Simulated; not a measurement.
**CH₃FZn: molecular dynamics (part 1 of 2)**

- system: CH₃FZn, SMILES [CH3][Zn][F]
- method: RKS BLYP-d3bjatm/def2-SVP

The geometry comes from this level: PBE0-D4/def2-TZVP. Figures and captions count atoms from 1; the log counts them from 0 in places.

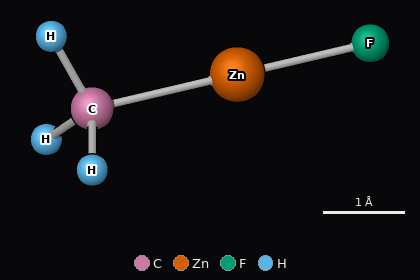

**Figure 1.** The structure as given in the input (ball-and-stick view, seen at a tilt). Sticks mark near contacts.

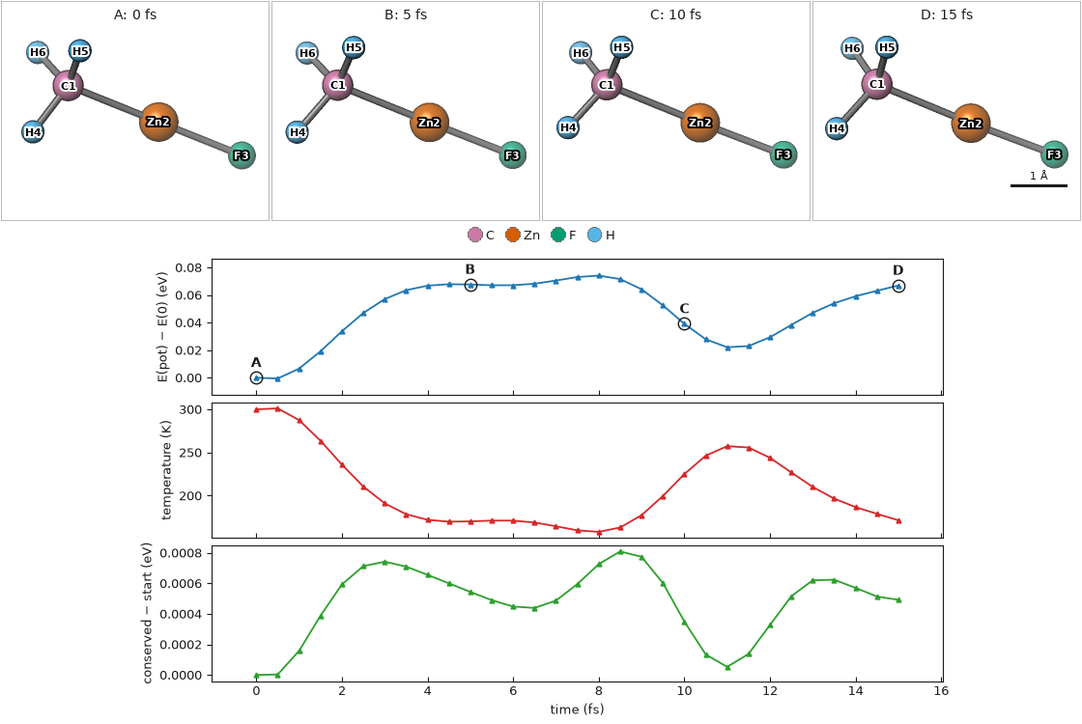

**Figure 2.** Frames of the molecular dynamics (ball-and-stick, seen at a tilt) above the curves, on which the letters mark them. The trajectory kept here has 31 frames over 15 fs. The temperature starts at 300 K, ranges from 158 to 301 K and averages 204 K over the second half. The potential energy ends 0.067 eV above its first value. The conserved quantity stays within 0.00081 eV. After an unweighted best fit of the last frame on the first, the root-mean-square displacement is 0.09 Å.

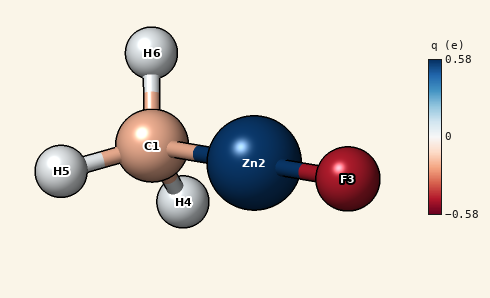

**Figure 3.** Mulliken charges, as the colour of each atom (ball-and-stick view, seen at a tilt; atoms are numbered from 1 in the order of the input). By element: C −0.20, Zn +0.55, F −0.45 and H +0.03 to +0.04 e.

The input that produced these results follows, with the program's output.

Input file:
```yaml
crystal:
  periodic: [false, false, false]
  atoms:
    - {symbol: C, position_ang: [0.465662, -0.419566, 0.405726]}
    - {symbol: Zn, position_ang: [-0.719123, 0.636673, -0.662249]}
    - {symbol: F, position_ang: [-1.805796, 1.605437, -1.641780]}
    - {symbol: H, position_ang: [0.041561, -1.410734, 0.575066]}
    - {symbol: H, position_ang: [1.428114, -0.533812, -0.095858]}
    - {symbol: H, position_ang: [0.631682, 0.057901, 1.372894]}
basis:
  gaussian: {orbitals: def2-SVP}
hamiltonian: {xc: {name: BLYP}, dispersion: d3bjatm}
md: {timestep: 0.5 fs, n_steps: 30, ensemble: nve, temperature: 300, initial_velocities: maxwell_boltzmann, seed: 247}
```

Launched with:
```bash
dft run in.yaml --threads 4 --pin off --events-out ev --progress --plain --max-ram 10444MiB
```

Output:
```
Functional definition: BLYP
  name "BLYP"
  cite "Becke, Phys. Rev. A 38, 3098 (1988) doi:10.1103/PhysRevA.38.3098"
  cite "Lee, Yang & Parr, Phys. Rev. B 37, 785 (1988) doi:10.1103/PhysRevB.37.785"
  parameter beta = 0.0042
  parameter a = 0.04918
  parameter b = 0.132
  parameter c = 0.2533
  parameter d = 0.349
  exchange = b88_x(beta = beta)
  correlation = lyp_c(a = a, b = b, c = c, d = d)
838 factors; their error is unknown
mean field evaluation 1: about -52200.3055 eV, gradient 8.7e1 eV
mean field evaluation 2: about -52143.5548 eV, gradient 1.9e2 eV
mean field evaluation 4: about -52213.9498 eV, gradient 1.8e1 eV
mean field evaluation 8: about -52214.5487 eV, gradient 1.4e-1 eV
mean field evaluation 16: about -52214.5078 eV, gradient 6.1e-5 eV
mean field -52214.50780593 eV, -1918.8477696035 hartree, gradient 6.1e-5 eV, S^2 0.000000; 0 other end points of the search recorded, 0 dependent functions left out
the calculation of the forces begins
reference -52214.50810592 eV, -1918.8477806278 hartree; 24, 24 occupied and 50, 50 virtual orbitals, 838 factors
md step     0: t =     0.00 fs  T =   300.0 K  F+E_penalty+E_count = -52214.66931863 eV  E_kin = 0.155112 eV  conserved = -52214.51420663 eV  (27 SCF iters)
these checks for a lower state are left out or cut short: starts, cluster_reference, orbital_swaps, neighbouring_geometries, increment
838 factors; their error is unknown
mean field -52214.50842249 eV, -1918.8477922615 hartree, gradient 8.2e-6 eV, S^2 0.000000; 0 other end points of the search recorded, 0 dependent functions left out
the calculation of the forces begins
reference -52214.50872256 eV, -1918.8478032888 hartree; 24, 24 occupied and 50, 50 virtual orbitals, 838 factors
md step     1: t =     0.50 fs  T =   301.1 K  F+E_penalty+E_count = -52214.66988600 eV  E_kin = 0.155682 eV  conserved = -52214.51420445 eV  (29 SCF iters)
[... from here on the SCF iterations and repeated set-up lines of each step are left out, up to the last step ...]
md step     2: t =     1.00 fs  T =   287.5 K  F+E_penalty+E_count = -52214.66270386 eV  E_kin = 0.148655 eV  conserved = -52214.51404859 eV  (29 SCF iters)
md step     3: t =     1.50 fs  T =   263.6 K  F+E_penalty+E_count = -52214.65011551 eV  E_kin = 0.136296 eV  conserved = -52214.51381939 eV  (29 SCF iters)
md step     4: t =     2.00 fs  T =   236.0 K  F+E_penalty+E_count = -52214.63561002 eV  E_kin = 0.121996 eV  conserved = -52214.51361405 eV  (29 SCF iters)
md step     5: t =     2.50 fs  T =   210.6 K  F+E_penalty+E_count = -52214.62236013 eV  E_kin = 0.108866 eV  conserved = -52214.51349396 eV  (29 SCF iters)
md step     6: t =     3.00 fs  T =   191.1 K  F+E_penalty+E_count = -52214.61226526 eV  E_kin = 0.098800 eV  conserved = -52214.51346533 eV  (30 SCF iters)
md step     7: t =     3.50 fs  T =   178.5 K  F+E_penalty+E_count = -52214.60581004 eV  E_kin = 0.092314 eV  conserved = -52214.51349651 eV  (31 SCF iters)
md step     8: t =     4.00 fs  T =   172.0 K  F+E_penalty+E_count = -52214.60250691 eV  E_kin = 0.088956 eV  conserved = -52214.51355069 eV  (31 SCF iters)
md step     9: t =     4.50 fs  T =   169.9 K  F+E_penalty+E_count = -52214.60145204 eV  E_kin = 0.087845 eV  conserved = -52214.51360743 eV  (31 SCF iters)
md step    10: t =     5.00 fs  T =   170.2 K  F+E_penalty+E_count = -52214.60166848 eV  E_kin = 0.088006 eV  conserved = -52214.51366296 eV  (31 SCF iters)
md step    11: t =     5.50 fs  T =   171.2 K  F+E_penalty+E_count = -52214.60221250 eV  E_kin = 0.088496 eV  conserved = -52214.51371695 eV  (29 SCF iters)
md step    12: t =     6.00 fs  T =   171.1 K  F+E_penalty+E_count = -52214.60222222 eV  E_kin = 0.088463 eV  conserved = -52214.51375941 eV  (30 SCF iters)
md step    13: t =     6.50 fs  T =   168.9 K  F+E_penalty+E_count = -52214.60109230 eV  E_kin = 0.087324 eV  conserved = -52214.51376806 eV  (29 SCF iters)
md step    14: t =     7.00 fs  T =   164.6 K  F+E_penalty+E_count = -52214.59880650 eV  E_kin = 0.085087 eV  conserved = -52214.51371973 eV  (30 SCF iters)
md step    15: t =     7.50 fs  T =   159.8 K  F+E_penalty+E_count = -52214.59625302 eV  E_kin = 0.082641 eV  conserved = -52214.51361192 eV  (29 SCF iters)
md step    16: t =     8.00 fs  T =   158.1 K  F+E_penalty+E_count = -52214.59520878 eV  E_kin = 0.081728 eV  conserved = -52214.51348084 eV  (29 SCF iters)
md step    17: t =     8.50 fs  T =   163.1 K  F+E_penalty+E_count = -52214.59774468 eV  E_kin = 0.084347 eV  conserved = -52214.51339759 eV  (29 SCF iters)
md step    18: t =     9.00 fs  T =   177.4 K  F+E_penalty+E_count = -52214.60513897 eV  E_kin = 0.091706 eV  conserved = -52214.51343264 eV  (27 SCF iters)
md step    19: t =     9.50 fs  T =   199.7 K  F+E_penalty+E_count = -52214.61683867 eV  E_kin = 0.103233 eV  conserved = -52214.51360539 eV  (30 SCF iters)
md step    20: t =    10.00 fs  T =   225.0 K  F+E_penalty+E_count = -52214.63020560 eV  E_kin = 0.116349 eV  conserved = -52214.51385665 eV  (30 SCF iters)
md step    21: t =    10.50 fs  T =   246.3 K  F+E_penalty+E_count = -52214.64142701 eV  E_kin = 0.127354 eV  conserved = -52214.51407331 eV  (29 SCF iters)
md step    22: t =    11.00 fs  T =   257.3 K  F+E_penalty+E_count = -52214.64721344 eV  E_kin = 0.133060 eV  conserved = -52214.51415368 eV  (29 SCF iters)
md step    23: t =    11.50 fs  T =   255.8 K  F+E_penalty+E_count = -52214.64631755 eV  E_kin = 0.132248 eV  conserved = -52214.51406929 eV  (30 SCF iters)
md step    24: t =    12.00 fs  T =   243.9 K  F+E_penalty+E_count = -52214.63996500 eV  E_kin = 0.126085 eV  conserved = -52214.51387980 eV  (31 SCF iters)
md step    25: t =    12.50 fs  T =   226.8 K  F+E_penalty+E_count = -52214.63097676 eV  E_kin = 0.117286 eV  conserved = -52214.51369113 eV  (30 SCF iters)
md step    26: t =    13.00 fs  T =   210.1 K  F+E_penalty+E_count = -52214.62219864 eV  E_kin = 0.108612 eV  conserved = -52214.51358664 eV  (30 SCF iters)
md step    27: t =    13.50 fs  T =   196.6 K  F+E_penalty+E_count = -52214.61524150 eV  E_kin = 0.101659 eV  conserved = -52214.51358291 eV  (30 SCF iters)
md step    28: t =    14.00 fs  T =   186.7 K  F+E_penalty+E_count = -52214.61019336 eV  E_kin = 0.096556 eV  conserved = -52214.51363748 eV  (29 SCF iters)
md step    29: t =    14.50 fs  T =   178.9 K  F+E_penalty+E_count = -52214.60621268 eV  E_kin = 0.092520 eV  conserved = -52214.51369262 eV  (31 SCF iters)
these checks for a lower state are left out or cut short: starts, cluster_reference, orbital_swaps, neighbouring_geometries, increment
838 factors; their error is unknown
mean field -52214.44275531 eV, -1918.8453790373 hartree, gradient 1.3e-5 eV, S^2 0.000000; 0 other end points of the search recorded, 0 dependent functions left out
the calculation of the forces begins
reference -52214.44305564 eV, -1918.8453900742 hartree; 24, 24 occupied and 50, 50 virtual orbitals, 838 factors
838 factors; their error is unknown
mean field evaluation 256: about -52214.4825 eV, gradient 3.6e-2 eV
mean field -52214.44275531 eV, -1918.8453790373 hartree, gradient 1.3e-5 eV, S^2 0.000000; 1 other end points of the search recorded, 0 dependent functions left out
the calculation of the forces begins
reference -52214.44305564 eV, -1918.8453900742 hartree; 24, 24 occupied and 50, 50 virtual orbitals, 838 factors
md step    30: t =    15.00 fs  T =   171.5 K  F+E_penalty+E_count = -52214.60238100 eV  E_kin = 0.088666 eV  conserved = -52214.51371481 eV  (27 SCF iters)
Total energy: -52214.60268133 eV, -1918.8512562099 hartree
Atom 0 at     0.497610    -0.424708     0.461357 Å, force    -0.195450    -0.395447     0.268808 eV/Å
Atom 1 at    -0.724986     0.623454    -0.679783 Å, force     0.121178    -0.208617     0.100482 eV/Å
Atom 2 at    -1.816285     1.651880    -1.627959 Å, force     0.163549    -0.165967     0.124891 eV/Å
Atom 3 at     0.162517    -1.503860     0.668351 Å, force     0.044374     1.267097     0.041101 eV/Å
Atom 4 at     1.498021    -0.533231    -0.000784 Å, force     0.037944     0.190566    -0.172482 eV/Å
Atom 5 at     0.638130     0.193766     1.398462 Å, force    -0.171595    -0.687632    -0.362800 eV/Å
Dipole moment:     0.316424    -0.285193     0.260154 e Å
```

Trajectory as extended XYZ (Å, eV, eV/Å), 31 frames, from step=0 to step=30:
```
6
Properties=species:S:1:pos:R:3:forces:R:3 step=0 time_fs=0.0 energy=-52214.66932 temperature=300.0
C     0.4657   -0.4196    0.4057   -0.1550   0.1382  -0.1397
Zn   -0.7191    0.6367   -0.6622   -0.0960   0.0856  -0.0866
F    -1.8058    1.6054   -1.6418   -0.1142   0.1018  -0.1029
H     0.0416   -1.4107    0.5751   -0.2153  -0.5084   0.0881
H     1.4281   -0.5338   -0.0959    0.4939  -0.0599  -0.2550
H     0.6317    0.0579    1.3729    0.0866   0.2427   0.4961
6
Properties=species:S:1:pos:R:3:forces:R:3 step=1 time_fs=0.5 energy=-52214.66989 temperature=301.1
C     0.4684   -0.4203    0.4062   -0.6132  -0.0176   0.2645
Zn   -0.7193    0.6363   -0.6629   -0.0969   0.0670  -0.0661
F    -1.8061    1.6069   -1.6413   -0.1065   0.0960  -0.0980
H     0.0360   -1.4177    0.5910   -0.0284  -0.1826  -0.0350
H     1.4227   -0.5230   -0.0944    0.7617  -0.1446  -0.3644
H     0.6264    0.0604    1.3801    0.0832   0.1818   0.2990
6
Properties=species:S:1:pos:R:3:forces:R:3 step=2 time_fs=1.0 energy=-52214.66270 temperature=287.5
C     0.4711   -0.4210    0.4067   -1.0114  -0.1631   0.6606
Zn   -0.7195    0.6359   -0.6635   -0.0979   0.0490  -0.0463
F    -1.8064    1.6085   -1.6407   -0.0984   0.0898  -0.0929
H     0.0303   -1.4251    0.6069    0.1571   0.1327  -0.1617
H     1.4191   -0.5126   -0.0939    0.9705  -0.2173  -0.4429
H     0.6213    0.0633    1.3880    0.0801   0.1089   0.0831
6
Properties=species:S:1:pos:R:3:forces:R:3 step=3 time_fs=1.5 energy=-52214.65012 temperature=263.6
C     0.4735   -0.4218    0.4073   -1.3090  -0.2839   1.0069
Zn   -0.7196    0.6355   -0.6641   -0.0985   0.0316  -0.0274
F    -1.8068    1.6100   -1.6402   -0.0900   0.0834  -0.0874
H     0.0251   -1.4322    0.6224    0.3279   0.4111  -0.2848
H     1.4178   -0.5027   -0.0944    1.0898  -0.2755  -0.4748
H     0.6163    0.0665    1.3961    0.0797   0.0333  -0.1324
6
Properties=species:S:1:pos:R:3:forces:R:3 step=4 time_fs=2.0 energy=-52214.63561 temperature=236.0
C     0.4757   -0.4226    0.4081   -1.4788  -0.3717   1.2706
Zn   -0.7198    0.6351   -0.6647   -0.0985   0.0147  -0.0094
F    -1.8071    1.6115   -1.6397   -0.0811   0.0766  -0.0817
H     0.0206   -1.4383    0.6372    0.4744   0.6359  -0.3981
H     1.4191   -0.4934   -0.0960    1.1003  -0.3188  -0.4501
H     0.6116    0.0698    1.4039    0.0838  -0.0368  -0.3312
6
Properties=species:S:1:pos:R:3:forces:R:3 step=5 time_fs=2.5 energy=-52214.62236 temperature=210.6
C     0.4776   -0.4235    0.4092   -1.5129  -0.4220   1.4332
Zn   -0.7200    0.6347   -0.6653   -0.0976  -0.0018   0.0077
F    -1.8075    1.6131   -1.6393   -0.0720   0.0697  -0.0758
H     0.0172   -1.4428    0.6510    0.5905   0.7984  -0.4969
H     1.4230   -0.4850   -0.0987    0.9991  -0.3491  -0.3676
H     0.6071    0.0730    1.4109    0.0928  -0.0952  -0.5006
6
Properties=species:S:1:pos:R:3:forces:R:3 step=6 time_fs=3.0 energy=-52214.61227 temperature=191.1
C     0.4792   -0.4245    0.4106   -1.4229  -0.4324   1.4908
Zn   -0.7202    0.6343   -0.6660   -0.0953  -0.0181   0.0237
F    -1.8079    1.6146   -1.6388   -0.0625   0.0625  -0.0698
H     0.0153   -1.4455    0.6637    0.6730   0.8947  -0.5778
H     1.4294   -0.4773   -0.1023    0.8010  -0.3694  -0.2354
H     0.6028    0.0760    1.4167    0.1067  -0.1374  -0.6316
6
Properties=species:S:1:pos:R:3:forces:R:3 step=7 time_fs=3.5 energy=-52214.60581 temperature=178.5
C     0.4805   -0.4256    0.4123   -1.2347  -0.4017   1.4510
Zn   -0.7204    0.6339   -0.6666   -0.0916  -0.0342   0.0389
F    -1.8082    1.6162   -1.6383   -0.0528   0.0552  -0.0636
H     0.0150   -1.4460    0.6750    0.7204   0.9242  -0.6382
H     1.4376   -0.4705   -0.1065    0.5339  -0.3829  -0.0690
H     0.5987    0.0786    1.4210    0.1247  -0.1606  -0.7191
```

Run time: the run behind this (6 atoms in its input) took 12 s (wall time) on 4 threads of Intel Xeon 6975P-C. The host was shared with other jobs. The program was a development build.
